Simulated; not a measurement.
# Settings and their price: glassy 79SiO2-7BaO-7CaO-7Na2O (mol %) (166 atoms)

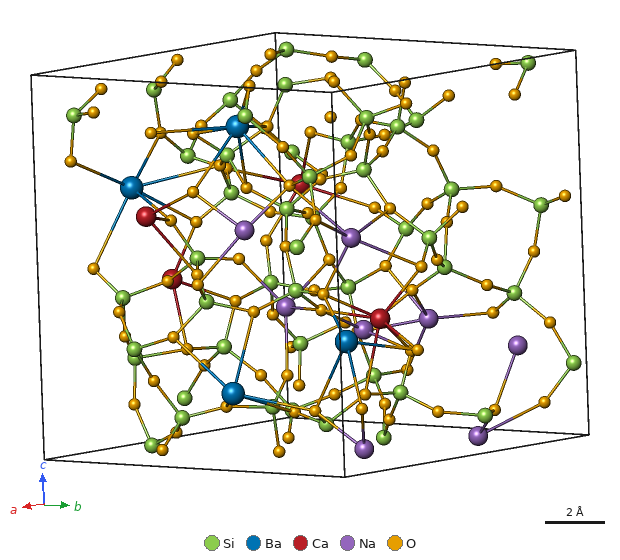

The cell (silicon green, barium blue, calcium red, sodium purple, oxygen orange). Bonds to atoms that aren't drawn are left out. Some periodic images of atoms are drawn too.

Density of this cell: 2.72 g/cm³. The cell holds 166 atoms: 46 Si, 4 Ba, 4 Ca, 8 Na and 104 O. Its edges and angles: a = 13.295 Å, b = 13.295 Å, c = 13.295 Å, α = 90.0°, β = 90.0°, γ = 90.0°. 166 atoms (46 Si, 4 Ba, 4 Ca, 8 Na, 104 O) placed at random at 2.6 g/cm³, melted at 4000 K for 10 ps at fixed volume with the Morse and Coulomb pair potential with partial charges (Pedone, Malavasi, Menziani, Cormack and Segre, J. Phys. Chem. B 110, 11780 (2006)). Quenched from 4000 K to 300 K at 50 K/ps and fixed volume, held 10 ps at zero pressure.

Geometry: as built.

Reference run: Kohn-Sham DFT, PBE, PAW (set soft_2), plane waves, cutoff 420 eV, Γ point, fixed occupations.

* r.m.s. force component: 1.329 eV/Å
* pressure: 5.879 GPa
* gap (highest filled to lowest empty level): 3.188 eV
* SCF cycles: 9
* time: 43 s on 4 threads of Intel Xeon Platinum 8488C (Sapphire Rapids), shared host

Q: Estimate how much each variant changes the results, and its time and memory.
- cutoff 350 eV
- cutoff 250 eV
- dispersion D3(BJ)
- functional BLYP

Differences are against the plane-wave reference (Kohn-Sham DFT, PBE, PAW (set soft_2), plane waves), whose r.m.s. force component is 1.33 eV/Å. Energies are set beside the reference only for runs with its functional, potentials and electron count. The program adds a Pulay correction for the finite basis to its stress, so pressure follows the cutoff otherwise than in a code without one. Times are for 4 threads of Intel Xeon Platinum 8488C (Sapphire Rapids), shared host. The reference's time includes grids, which some other runs skip.

```
              run  Δ force, r.m.s. (meV/Å)  share of r.m.s. force (%)  Δ energy (meV/atom)  Δ pressure (GPa)  Δ gap (eV)  cycles  time  host memory (GiB)
        reference                        -                          -                    -                 -           -       9  43 s                4.0
    cutoff 350 eV                     7.31                      0.550                 53.7           -0.0822     -0.0066      10  35 s                3.3
    cutoff 250 eV                      134                       10.1                 1213              1.92      -0.113      11  24 s                2.1
dispersion D3(BJ)                     7.85                      0.591                    -             -1.77           0       9  43 s                4.0
  functional BLYP                     32.6                       2.45                    -              1.40      0.0324      10  42 s                4.0
```

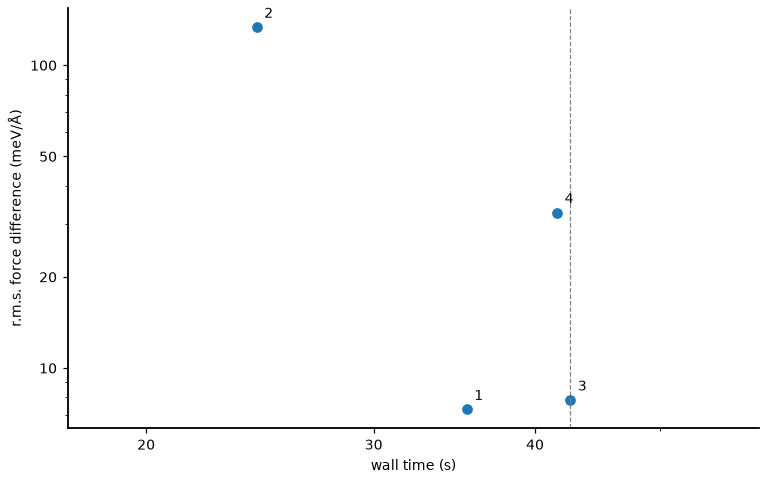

Force difference from the reference against wall time; the dashed line marks the reference's time. Points: 1 cutoff 350 eV; 2 cutoff 250 eV; 3 dispersion D3(BJ); 4 functional BLYP.

Among the changes of functional, dispersion, potentials or spin set against this reference, functional BLYP moves the forces most, by 33 meV/Å r.m.s. (2.5 %). Among numerical settings the force difference runs from 7.3 meV/Å (cutoff 350 eV) to 134 meV/Å (cutoff 250 eV). 

[Logs are printed without paths, hosts, clocks, repeated set-up lines and the standing remarks that a program may print on its own settings, such as how far it seeks lower states.]

[Hosts, paths, dates, database ids (printed as entryN), source tags and the programs' standing remarks are cut or masked in the printed files.]
